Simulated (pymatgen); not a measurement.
# Two forms of V₂S₃O₁₂ told apart by their powder lines

V₂S₃O₁₂ is shown here in two structures: monoclinic C2/c with a = 13.027 Å, b = 8.274 Å, c = 8.669 Å and β = 114.2°, and monoclinic P2₁/c with a = 8.503 Å, b = 8.685 Å, c = 14.608 Å and β = 125.0°; both cells were computed by DFT. Both X-ray powder patterns were calculated from the crystal structure from 1° to 12° for Mo Kα radiation (0.7107 Å) (kinematic theory, neutral, spherical atoms, the atoms at rest). Lines under 2 % of the strongest are left out.

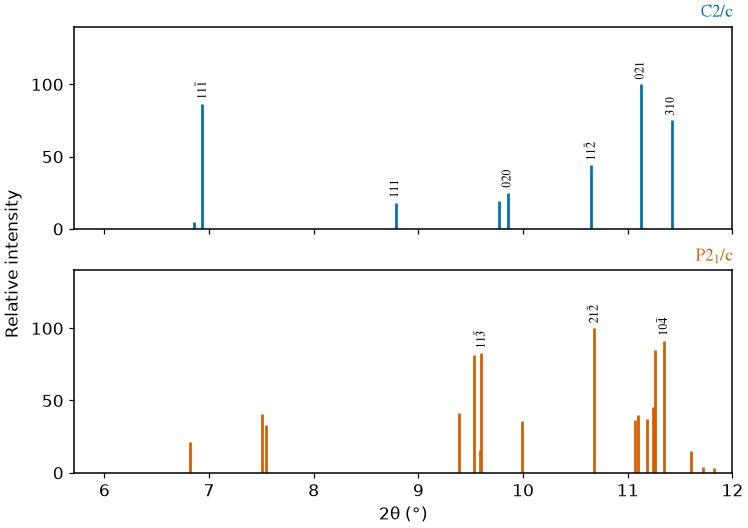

A line at 7.54° (33 %) points to P2₁/c: C2/c has none within 0.6° of it. The C2/c form takes 12.5 Å³ an atom, the P2₁/c form 13.0 Å³. The simulation doesn't tell which of the two is stable.

Measured cost of the runs behind these results (pymatgen, X-ray powder pattern, V2S3O12): 2 runs, 2.3 to 2.4 s each, on 1 thread of Arm Neoverse N1, shared host.
